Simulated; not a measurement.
# Electron–phonon coupling along the phonon dispersion of LaPtGe

LaPtGe (space group I4₁md, No. 109), with a = 4.243 Å and c = 14.948 Å. Computed with PBEsol: phonons by linear response on 3 × 3 × 3 wavevectors and couplings interpolated to a 16 × 16 × 16 mesh, at the computed lattice constants. The area of each dot shows the half width of that phonon.

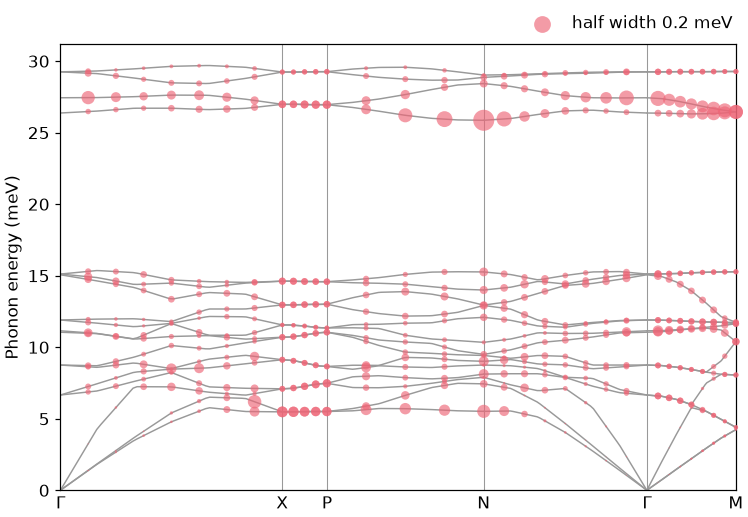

Phonons decay into electron–hole pairs, which gives them a width. The largest half width on these lines is 0.32 meV, for a phonon of 25.9 meV at N. Dots stand at the 31 wavevectors for which widths are at hand; bare stretches of the lines say nothing on damping. Summed over the whole zone the coupling constant is λ = 0.90.

Spin–orbit coupling is left out; with Pt in the crystal it can change these values noticeably.

Measured cost: 3.3 min on 1 × NVIDIA GB200 with 16 threads of Arm Neoverse V2, shared host (DFPT phonons and electron-phonon coupling, PBEsol, LaGePt, 6 atoms, k-mesh 9×9×9, cutoff 420 eV, q-mesh 3×3×3, dense mesh 16×16×16).
